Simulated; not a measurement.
# Single-point calculation, with input and output: C₂H₇NSSi (charge +1)

System: C₂H₇NSSi, charge +1, multiplicity 2.
Method: UKS LC-wPBE/pcseg-2.

Some settings of this run were made unusual or wrong on purpose. The geometry comes from this level: PBE0-D4/def2-TZVP.

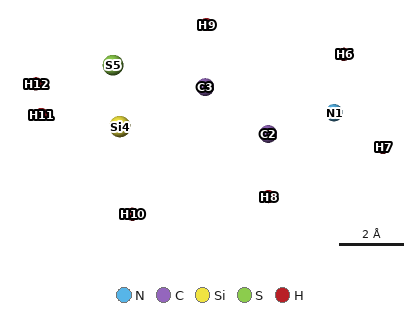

Fig. 1: The structure as given in the input (ball-and-stick view, seen at a tilt; atoms are numbered from 1 in the order of the input). Sticks are drawn by distance; a stretched bond gets none, so the picture shows separate pieces.

## What the run reported

| quantity | value |
| --- | --- |
| outcome | converged |
| total energy | −22337.0986 eV |
| ⟨S²⟩ | 6.815 |
| SCF solution under orbital rotations | stable |
| hardware | 4 threads of Arm Neoverse V2, 23 GiB of memory available, shared host |
| wall time | 52 s (CPU time 3.2 min) |
| peak memory | 0.81 GiB |

## What went wrong

The input was spoiled on purpose: the coordinates are scaled as if typed in the wrong unit. The program still converged, but the numbers can't be taken as results for the intended system. ⟨S²⟩ is 6.81 against 0.75 for a pure state: the solution is spin-contaminated.

## Input file
```yaml
crystal:
  periodic: [false, false, false]
  atoms:
    - {symbol: N, position_ang: [-1.429848, 3.634860, 2.884436]}
    - {symbol: C, position_ang: [-0.933106, 2.091368, 0.887262]}
    - {symbol: C, position_ang: [-0.262541, -0.358891, 0.983537]}
    - {symbol: Si, position_ang: [0.225716, -2.186417, -1.900264]}
    - {symbol: S, position_ang: [4.128633, -3.316096, -2.062085]}
    - {symbol: H, position_ang: [-0.939998, 3.057611, 4.626944]}
    - {symbol: H, position_ang: [-1.445225, 5.510590, 2.610020]}
    - {symbol: H, position_ang: [-1.200928, 3.007368, -0.933847]}
    - {symbol: H, position_ang: [0.009665, -1.236942, 2.824007]}
    - {symbol: H, position_ang: [-0.455866, -0.560550, -4.096436]}
    - {symbol: H, position_ang: [-1.300096, -4.545680, -2.039433]}
    - {symbol: H, position_ang: [3.748915, -5.201342, -3.719886]}
basis:
  gaussian: {orbitals: pcseg-2}
total_charge: 1
magnetization: {spin_polarized: true, initial_magnetization: 1}
hamiltonian: {xc: {name: LC-wPBE}}
```

Launched with:
```bash
dft run in.yaml --threads 4 --pin off --events-out ev --progress --plain --max-ram 10444MiB
```

## Log
```
Functional definition: LC-wPBE
  name "LC-wPBE"
  cite "Vydrov & Scuseria, J. Chem. Phys. 125, 234109 (2006) doi:10.1063/1.2409292"
  cite "Heyd & Scuseria, J. Chem. Phys. 120, 7274 (2004) doi:10.1063/1.1668634"
  cite "Ernzerhof & Perdew, J. Chem. Phys. 109, 3313 (1998) doi:10.1063/1.476928"
  cite "Perdew, Burke & Ernzerhof, Phys. Rev. Lett. 77, 3865 (1996) doi:10.1103/PhysRevLett.77.3865"
  parent pbe
  parameter omega = 0.4/bohr
  exchange = pbe_x_sr(omega) + exact_x_lr(omega)
  correlation = pbe_c
1344 factors; their error is unknown
433 factors; integrals over basis functions are off by at most 3.5e-4 eV
mean field evaluation 1: about -22292.3119 eV, gradient 7.0e1 eV
mean field evaluation 2: about -21862.8793 eV, gradient 1.5e2 eV
mean field evaluation 4: about -22268.2184 eV, gradient 7.4e1 eV
mean field evaluation 8: about -22330.1715 eV, gradient 6.5e0 eV
mean field evaluation 16: about -22336.2366 eV, gradient 3.5e0 eV
mean field evaluation 32: about -22336.7649 eV, gradient 3.4e-4 eV
mean field evaluation 64: about -22336.8015 eV, gradient 1.1e0 eV
mean field evaluation 96: about -22335.3684 eV, gradient 6.7e0 eV
mean field evaluation 128: about -22333.7039 eV, gradient 1.0e1 eV
mean field -22337.09859147 eV, -820.8732326072 hartree, gradient 2.0e-6 eV, S^2 6.814797; 8 other end points of the search recorded, 0 dependent functions left out
reference -22337.09859150 eV, -820.8732326084 hartree; 28, 27 occupied and 228, 229 virtual orbitals, 1344 factors
Total energy: -22337.09859150 eV, -820.8732326084 hartree
```
